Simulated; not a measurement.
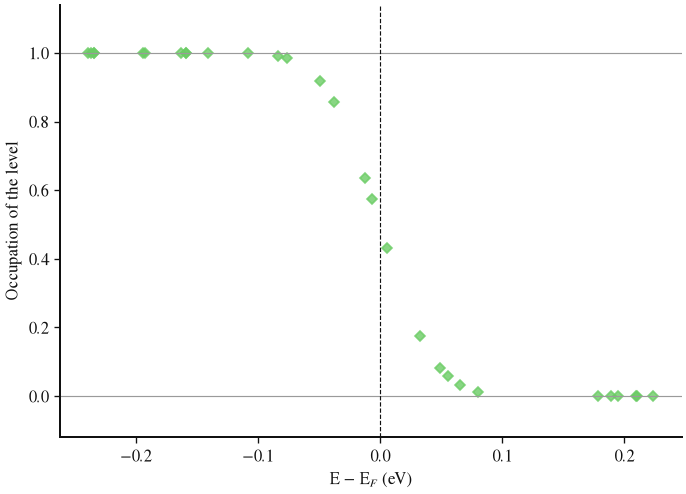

Occupations of the one-electron levels of the k mesh against their energy, from a run on LaAl₂BRu₂, space group P4/mmm, 6 atoms in the cell, with the program.

Name the smearing function and its width.

Answer. Gaussian smearing with a width of 0.05 eV. The occupations stay between 0 and 1 and die off fast, as an error function; the slope at the Fermi level is 1/(√π × width).

Cost: the run behind this (6 atoms in its input) needed 22 s of wall time on 8 threads of Arm Neoverse V1, with a peak memory of 1.3 GiB. The host was shared with other jobs. The program was a development build.
